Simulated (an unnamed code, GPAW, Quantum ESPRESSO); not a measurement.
# PdCoO2: valence-band photoemission, part 8 of 9

Aim: the valence spectrum of PdCoO2 from He I to hard X-rays, and which orbitals make each feature. Spin–orbit coupling is left out of the bands throughout.

unnamed code, Quantum ESPRESSO 7.5 and GPAW 26.7.0; DFT, LDA, plane-wave PAW, default files, scalar-relativistic (the session's first sound run).

So far. Step 5 (The same cell in Quantum ESPRESSO): The run ends at a pressure of -14.43 GPa, with forces up to 0.52 eV/Å. Step 8 (Quantum ESPRESSO: bands): Of the bands kept, 2 cross the Fermi level on this path, both spins counted.

## Step 9: The same cell in GPAW

This step: DFT, LDA, PAW datasets of GPAW, plane waves, scalar-relativistic (GPAW 26.7.0).

GPAW, with its own PAW datasets and plane waves, is a further check on the main run's cell.

Contents of run.py:

```python
import json
import numpy as np
from ase import Atoms
from ase.parallel import paropen
from gpaw import GPAW, PW, FermiDirac, Mixer, MixerDif, setup_paths

atoms = Atoms(['Pd', 'Co', 'O', 'O'],
              cell=[[1.4225, 0.82128, 5.96], [-1.4225, 0.82128, 5.96], [0.0, -1.642561, 5.96]],
              scaled_positions=[[0.0, 0.0, 0.0], [0.5, 0.5, 0.5], [0.88785, 0.88785, 0.88785], [0.11215, 0.11215, 0.11215]],
              pbc=(True, True, True),
              magmoms=[0.0, 2.0, 0.0, 0.0])
params = dict(mode=PW(500),
              xc='LDA',
              kpts={'size': (10, 10, 10), 'gamma': True},
              occupations=FermiDirac(0.02),
              nbands=-12,
              maxiter=200,
              txt='gs.txt',
              mixer=MixerDif(0.05, 8, 80))
atoms.calc = calc = GPAW(**params)
atoms.get_potential_energy()
ef = calc.get_fermi_level()
nk, ns = len(calc.get_ibz_k_points()), calc.get_number_of_spins()
out = dict(free=atoms.get_potential_energy(force_consistent=True), ef=ef, nel=calc.get_number_of_electrons(), cell=atoms.cell[:], frac=atoms.get_scaled_positions(wrap=False),
           eig=[[calc.get_eigenvalues(k, s) for k in range(nk)] for s in range(ns)], forces=atoms.get_forces(apply_constraint=False), moments=atoms.get_magnetic_moments())
dense = calc.fixed_density(kpts={'size': (16, 16, 16), 'gamma': True}, txt='dos.txt')
out['eig_dense'] = [[dense.get_eigenvalues(k, s) for k in range(len(dense.get_ibz_k_points()))] for s in range(ns)]
dos = dense.dos(shift_fermi_level=False)
e = ef + np.arange(-30, 12, 0.05)
out['e'], out['dos'] = e - ef, dos.raw_dos(e, width=0.1)
kpts = [[0.0, 0.0, 0.0], [0.041667, 0.041667, 0.041667], [0.083333, 0.083333, 0.083333], [0.125, 0.125, 0.125], ..., [0.0, 0.0, 0.0]]  # list cut here
bands = calc.fixed_density(kpts=kpts, symmetry='off', txt='bands.txt', convergence={'bands': -3})
out['band_e'] = [[bands.get_eigenvalues(k, s) for k in range(len(kpts))] for s in range(ns)]
with paropen('out.json', 'w') as f:
    json.dump(out, f, default=lambda a: a.tolist())
```

The run is started by

```
OMP_NUM_THREADS=1 mpirun -n 4 gpaw python run.py > run.log
```

The program printed:

```text
__  _  _
 | _ |_)|_||  |
 |__||  | ||/\| - 26.7.0

units:  Angstrom and eV
cores:  4
OpenMP: True

Versions:

Paths:

Git-hashes:

OMP_NUM_THREADS: 1

Environment variables:
  GPAW_CPUPY:          False
  GPAW_DEBUG:          False
  GPAW_MPI_BACKEND:    cgpaw
  GPAW_MPI_OPTIONS:    None
  GPAW_NO_C_EXTENSION: False
  GPAW_NO_GPU_MPI:     False
  GPAW_TRACE:          False
  GPAW_USE_GPUS:       False

Input parameters:
  mode=PW(ecut=500.0),
  kpts=MonkhorstPack(size=(10, 10, 10), gamma=True),
  maxiter=200,
  mixer=Pulay(name='pulay', nmaxold=8, beta=0.05, weight=80, sigma=0.015, g_ss=None),
  nbands=-12,
  occupations=Occupations(name='fermi-dirac', width=0.02, fixmagmom=False),
  xc=XC(name='LDA')

Diagonalizing LCAO Hamiltonian
Converting LCAO to pw mode

       O

       Co

       O

       Pd

Atoms  # Å, Bohr magnetons
|   | symbol |         x |         y |         z |    initial magnetic moments |
|---|--------|-----------|-----------|-----------|-----------------------------|
| 0 |     Pd |  0.000000 |  0.000000 |  0.000000 | ( 0.0000,  0.0000,  0.0000) |
| 1 |     Co |  0.000000 | -0.000000 |  8.940000 | ( 0.0000,  0.0000,  2.0000) |
| 2 |      O |  0.000000 | -0.000001 | 15.874758 | ( 0.0000,  0.0000,  0.0000) |
| 3 |      O | -0.000000 | -0.000000 |  2.005242 | ( 0.0000,  0.0000,  0.0000) |

Unit cell  # Å
| periodic |         x |         y |        z |  lengths |    angles |
|----------|-----------|-----------|----------|----------|-----------|
|      yes |  1.422500 |  0.821280 | 5.960000 | 6.182201 | 26.605443 |
|      yes | -1.422500 |  0.821280 | 5.960000 | 6.182201 | 26.605443 |
|      yes |  0.000000 | -1.642561 | 5.960000 | 6.182201 | 26.605454 |

Number of symmetries: 4
Symmetry operations  # r_c * U_cc + t_c -> r_c
|   | kind |            matrix            |
|---|------|------------------------------|
| 0 |  E   |  1, 0, 0,  0, 1, 0,  0, 0, 1 |
| 1 |  σ   |  0, 1, 0,  1, 0, 0,  0, 0, 1 |
| 2 |  C2  |  0,-1, 0, -1, 0, 0,  0, 0,-1 |
| 3 |  i   | -1, 0, 0,  0,-1, 0,  0, 0,-1 |

BZ-sampling:
  Number of BZ points: 1000
  Number of IBZ points: 282

  Monkhorst-Pack size: [10, 10, 10]
  Monkhorst-Pack shift: [0.05, 0.05, 0.05]

K-points  # in reciprocal-cell coordinates
|     |                                coordinates |     weight |
|-----|--------------------------------------------|------------|
|   0 | (  0.00000000,   0.00000000,   0.00000000) | 0.00100000 |
|   1 | (  0.00000000,   0.00000000,   0.10000000) | 0.00200000 |
|   2 | (  0.00000000,   0.00000000,   0.20000000) | 0.00200000 |
|   3 | (  0.00000000,   0.00000000,   0.30000000) | 0.00200000 |
|   4 | (  0.00000000,   0.00000000,   0.40000000) | 0.00200000 |
|   5 | (  0.00000000,   0.00000000,   0.50000000) | 0.00100000 |
|   6 | (  0.10000000,  -0.10000000,   0.00000000) | 0.00200000 |
|   7 | (  0.10000000,  -0.10000000,   0.10000000) | 0.00400000 |
|   8 | (  0.10000000,  -0.10000000,   0.20000000) | 0.00400000 |
|   9 | (  0.10000000,  -0.10000000,   0.30000000) | 0.00400000 |
| ... |                                            |            |
| 281 | (  0.50000000,   0.50000000,   0.50000000) | 0.00100000 |

Plane wave coefficients: 1074
Cutoff: 500.0 eV

Spin-components: 2 (collinear spins)
Bands:           31
Projectors:      22
Spin-degeneracy: 1
Datatype:        complex128

  Storage: CPU
  Wave functions: 297_927_360 bytes (74_481_840 per core)
  Projectors: 144_158_400 bytes (36_039_600 per core)

Parallelization:
  kpt:    4
  domain: 1
  band:   1

Density:
  Valence electrons: 37.0
  Components: 2
  Grid points: [32 32 32]
  Charge: 0.0  # |e|

Potential:
  Grid points: [32 32 32]

species:
  Pd:
    name:    Palladium
    Z:       46.0
    valence: 16
    core:    30
    charge:  0.0  # [|e|]
    file:    Pd.LDA.gz
    compensation charges:
      type: gauss
      rc: 0.38  # [Å]
      lmax: 2
    cutoffs:
      filter: 2.38  # [Å]
      core: 2.28  # [Å]
    projectors
    | kind |    occ | energy [eV] | rcut [Å] |
    |------|--------|-------------|----------|
    |   5s |  0.000 |      -3.604 |    1.228 |
    |   4p |  6.000 |     -51.371 |    1.360 |
    |   5p |  0.000 |      -0.356 |    1.360 |
    |   4d | 10.000 |      -4.308 |    1.228 |
    |    s |        |      23.607 |    1.228 |
    |    d |        |      22.904 |    1.228 |

    Using partial waves for Pd as LCAO basis

  Co:
    name:    Cobalt
    Z:       27.0
    valence: 9
    core:    18
    charge:  0.0  # [|e|]
    file:    Co.LDA.gz
    compensation charges:
      type: gauss
      rc: 0.32  # [Å]
      lmax: 2
    cutoffs:
      filter: 1.87  # [Å]
      core: 2.55  # [Å]
    projectors
    | kind |    occ | energy [eV] | rcut [Å] |
    |------|--------|-------------|----------|
    |   4s |  2.000 |      -5.672 |    1.005 |
    |   4p |  0.000 |      -1.387 |    1.058 |
    |   3d |  7.000 |      -8.461 |    1.005 |
    |    s |        |      21.539 |    1.005 |
    |    p |        |      25.825 |    1.058 |
    |    d |        |      18.750 |    1.005 |

    Using partial waves for Co as LCAO basis

  O:
    name:    Oxygen
    Z:       8.0
    valence: 6
    core:    2
    charge:  0.0  # [|e|]
    file:    O.LDA.gz
    compensation charges:
      type: gauss
      rc: 0.21  # [Å]
      lmax: 2
    cutoffs:
      filter: 1.17  # [Å]
      core: 0.83  # [Å]
    projectors
    | kind |    occ | energy [eV] | rcut [Å] |
    |------|--------|-------------|----------|
    |   2s |  2.000 |     -23.752 |    0.688 |
    |   2p |  4.000 |      -9.195 |    0.598 |
    |    s |        |       3.459 |    0.688 |
    |    p |        |      18.016 |    0.598 |
    |    d |        |       0.000 |    0.619 |

    Using partial waves for O as LCAO basis

Reference energy: -178992.160938  # eV

eigensolver:
  PPCG
  Converge bands: occupied
  niter=2

density mixing:
  Pulay-Mixer
  Linear mixing parameters: 0.05
  Old densities: 8
  Fourier metric: weight=80, sigma=0.015

occupation numbers:
  Fermi-Dirac:
    width: 0.0200  # eV

poisson solver:
  ecut: 4000.0  # eV

xc functional:
  name: None

convergence criteria:
- Maximum [total energy] change in last 3 cyles: 0.0005 eV / valence electron
- Maximum integral of absolute [dens]ity change: 0.0001 electrons / valence electron
- Maximum integral of absolute [eigenst]ate change: 4e-08 eV^2 / valence electron
maximum number of iterations: 200

SCF iterations
|iter     |      energy | eigst |  dens |  magmom |
|---------|-------------|-------|-------|---------|
|iter:   1|  -42.729378 | +0.24 |       |  +2.0008|
|iter:   2|  -31.820959 | -0.93 | -0.51 |  +1.9076|
|iter:   3|  -29.986749 | -1.93 | -0.93 |  +1.8918|
|iter:   4|  -29.289759 | -1.73 | -0.97 |  +1.7231|
|iter:   5|  -29.045338 | -2.17 | -1.05 |  +1.5303|
|iter:   6|  -29.092586 | -3.14 | -1.24 |  +1.3624|
|iter:   7|  -29.096243 | -2.40 | -1.29 |  +0.6884|
|iter:   8|  -29.115966 | -3.95 | -1.58 |  +0.7159|
|iter:   9|  -29.229076 | -3.17 | -1.54 |  +0.3935|
|iter:  10|  -29.167228 | -2.81 | -1.61 |  +0.2035|
|iter:  11|  -29.158638 | -3.20 | -1.98 |  +0.2385|
|iter:  12|  -29.174070c| -4.08 | -1.98 |  +0.1362|
|iter:  13|  -29.174339c| -3.64 | -2.04 |  +0.0072|
|iter:  14|  -29.174974c| -5.00 | -2.49 |  -0.0036|
|iter:  15|  -29.174505c| -5.07 | -2.38 |  +0.0253|
|iter:  16|  -29.174417c| -5.47 | -2.77 |  +0.0344|
|iter:  17|  -29.174480c| -5.85 | -2.97 |  +0.0203|
|iter:  18|  -29.174556c| -5.92 | -2.92 |  +0.0316|
|iter:  19|  -29.174557c| -7.75c| -3.38 |  +0.0312|
|iter:  20|  -29.174564c| -7.85c| -3.40 |  +0.0300|
|iter:  21|  -29.174586c| -6.70 | -3.45 |  +0.0218|
|iter:  22|  -29.174588c| -7.68c| -3.65 |  +0.0207|
|iter:  23|  -29.174595c| -6.98 | -3.72 |  +0.0129|
|iter:  24|  -29.174596c| -8.07c| -3.85 |  +0.0120|
|iter:  25|  -29.174596c| -8.00c| -3.87 |  +0.0099|
|iter:  26|  -29.174597c| -7.80c| -3.89 |  +0.0085|
|iter:  27|  -29.174598c| -7.65c| -3.91 |  +0.0062|
|iter:  28|  -29.174600c| -8.11c| -3.98 |  +0.0041|
|iter:  29|  -29.174600c| -7.54c| -4.12c|  +0.0031|

Converged in 29 steps
Energy contributions relative to reference atoms: (reference = -178992.160938)

Energy contributions:
  Kinetic:           8.808861
  Coulomb:         -12.954293
  Zero:             -0.053444
  External:          0.000000
  Xc:              -24.973824
  Entropy:          -0.003802
  Spinorbit:         0.000000
  ----------------------------
  Free energy:     -29.176501
  Extrapolated:    -29.174600

dipole moment: (0.000000, 0.000003, -53.443584)  # |e|*Ang

Total magnetic moment: (0.000000, 0.000000, 0.003114)

Local magnetic moments
|        x |        y |        z |
|----------|----------|----------|
| 0.000000 | 0.000000 | 0.002161 |  # Pd   0
| 0.000000 | 0.000000 | 0.000027 |  # Co   1
| 0.000000 | 0.000000 | 0.000451 |  # O    2
| 0.000000 | 0.000000 | 0.000451 |  # O    3

Fermi level: 7.826
Eigenvalues  # (at kpt = [0.000, 0.000, 0.000])
| band index |      eig [eV] | occ [0-1] |      eig [eV] | occ [0-1] |
|------------|---------------|-----------|---------------|-----------|
|          0 |       -42.641 |     1.000 |       -42.640 |     1.000 |
|        ... |               |           |               |           |
|         11 |         5.053 |     1.000 |         5.054 |     1.000 |
|         12 |         5.297 |     1.000 |         5.299 |     1.000 |
|         13 |         5.298 |     1.000 |         5.299 |     1.000 |
|         14 |         6.210 |     1.000 |         6.210 |     1.000 |
|         15 |         6.211 |     1.000 |         6.212 |     1.000 |
|         16 |         6.419 |     1.000 |         6.419 |     1.000 |
|         17 |         6.425 |     1.000 |         6.425 |     1.000 |
|         18 |         6.899 |     1.000 |         6.899 |     1.000 |
|         19 |         9.842 |     0.000 |         9.842 |     0.000 |
|         20 |         9.842 |     0.000 |         9.842 |     0.000 |
|         21 |        10.653 |     0.000 |        10.654 |     0.000 |
|         22 |        14.065 |     0.000 |        14.066 |     0.000 |
|         23 |        16.901 |     0.000 |        16.901 |     0.000 |
|         24 |        19.828 |     0.000 |        19.828 |     0.000 |
|         25 |        25.206 |     0.000 |        25.207 |     0.000 |
|         26 |        25.399 |     0.000 |        25.399 |     0.000 |
|        ... |               |           |               |           |
|         30 |        29.128 |     0.000 |        29.128 |     0.000 |

No gap
No difference between direct/indirect transitions

Forces  # eV/Ang
|       x |        y |        z |
|---------|----------|----------|
| 0.00000 |  0.00000 |  0.00000 |  # Pd   0
| 0.00000 |  0.00000 | -0.00000 |  # Co   1
| 0.00000 | -0.00572 | -0.27484 |  # O    2
| 0.00000 |  0.00572 |  0.27484 |  # O    3

  Forces:   0.289  #

Max RSS: 844.602  # MiB
```

Numbers from this step:

- free energy: -29.18 eV
- Fermi energy: 7.826 eV
- site moments: 0.002, 0, 0, 0 μB
- absolute magnetization: 0 μB
- DOS at the Fermi level: 0.256 states/eV/cell

Electronic bands along the path, in eV, zero at the Fermi level; # counts the bands kept:

```
     point  up #12  up #13  up #14  up #15  down #12  down #13  down #14  down #15
         Γ   -1.41   -1.40   -0.93    2.02     -1.41     -1.40     -0.93      2.02
         T   -0.73   -0.73   -0.43    1.71     -0.72     -0.72     -0.43      1.71
        H2   -1.05   -0.57    0.46    1.24     -1.05     -0.57      0.46      1.24
jump to H0   -1.05   -0.57    0.46    1.23     -1.05     -0.57      0.46      1.23
         L   -0.61   -0.32    0.77    1.25     -0.61     -0.32      0.77      1.25
         Γ   -1.41   -1.40   -0.93    2.02     -1.41     -1.40     -0.93      2.02
        S0   -1.05   -0.55    0.45    1.25     -1.05     -0.55      0.45      1.25
jump to S2   -1.05   -0.55    0.44    1.25     -1.05     -0.55      0.44      1.25
         F   -0.68   -0.32    0.11    1.89     -0.68     -0.32      0.11      1.89
         Γ   -1.41   -1.40   -0.93    2.02     -1.41     -1.40     -0.93      2.02
```

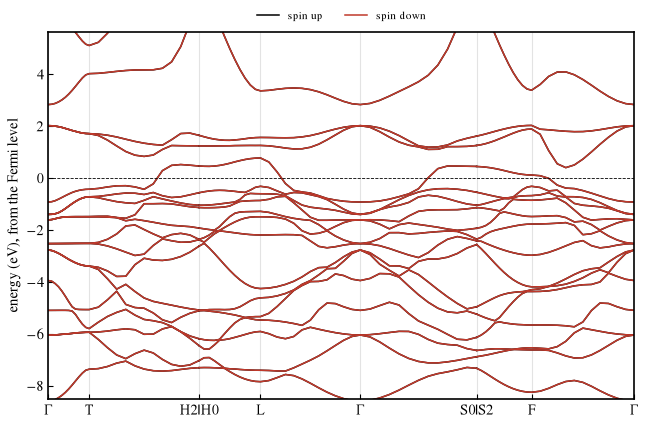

Electronic bands along the path; the two colours are the two spins.

The DOS has structure finer than the step of the table below, so its rows give means over 1 eV, whole bins alone (the curve runs from -21.9 to 7.95 eV). Peaks (eV: height): -18.9: 6.88, -5.7: 4.74, -5.0: 3.74, -2.1: 5.29, -1.6: 6.45, -0.8: 8.89, 1.6: 5.03.

The DOS by E, zero at the Fermi level; means over each step:

```
E (eV)  DOS (states/eV/cell)
   -21                0.0868
   -20                 0.855
   -19                  3.06
   -18               0.00130
   -17                     0
   -16                     0
   -15                     0
   -14                     0
   -13                     0
   -12                     0
   -11                     0
   -10                     0
    -9                0.0117
    -8                  1.47
    -7                  2.53
    -6                  3.32
    -5                  3.01
    -4                  2.72
    -3                  1.92
    -2                  4.66
    -1                  6.13
     0                  2.06
     1                  2.58
     2                  1.58
     3                 0.284
     4                  1.32
     5                 0.251
     6                 0.205
     7                 0.240
```

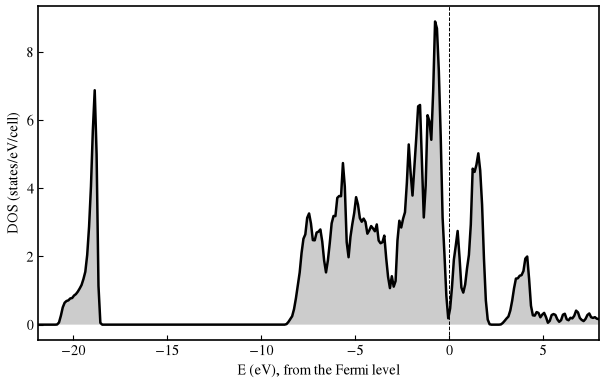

DOS against E.

[end of part 8 of 9]

[Logs are printed without paths, hosts, clocks, repeated set-up lines and the standing remarks that a program may print on its own settings, such as how far it seeks lower states.]

[Hosts, paths, dates, database ids (printed as entryN), source tags and the programs' standing remarks are cut or masked in the printed files.]

[Maps of the electrostatic potential energy from the unnamed code leave out the sawtooth potential of an applied field or a dipole correction, so their vacuum need not be flat; work functions include it.]

[Peak lists hold at most the 14 tallest peaks of each spectrum; further lines can be left out.]
